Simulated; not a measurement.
# X-ray emission from the valence band of CsCaF₃

CsCaF₃ in the cubic space group Pm3̄m; a = 4.521 Å. An LDA calculation by the program (a plane-wave cutoff of 420 eV and 6 × 6 × 6 k-points); the density of states was taken on 10 × 10 × 10 k-points. Each emission line was made from the density of states around the emitting atom, broadened by 0.2 eV (Gaussian, full width), by the core hole's lifetime and by 0.03 eV more for each eV of depth, for the lifetime of the hole that is left in the band, without transition matrix elements; energies count from the valence-band top, not from the core level.

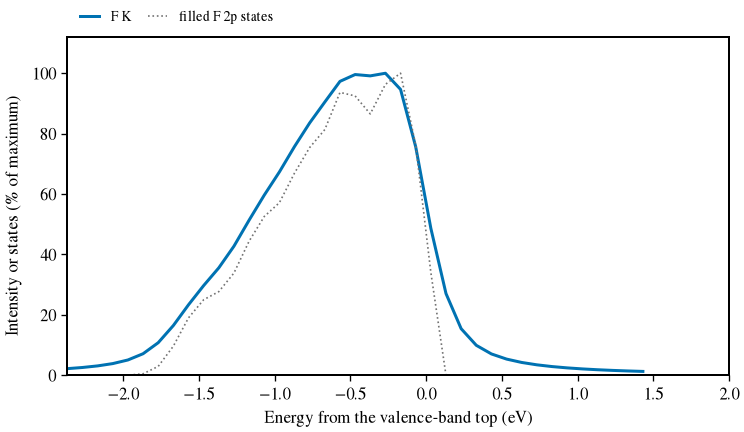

Maxima of at least 15 % of a line's height: F K at −0.5 eV (100 %) and −0.3 eV (100 %). Each line shows only some of the states around its own atom: F K the p states of F.

Cost of the run (SCF, bands and DOS, LDA, CsCaF3, 5 atoms, k-mesh 6×6×6, cutoff 420 eV, dense mesh 10×10×10): 7 s of wall time on 2 threads of Arm Neoverse V2, shared host.
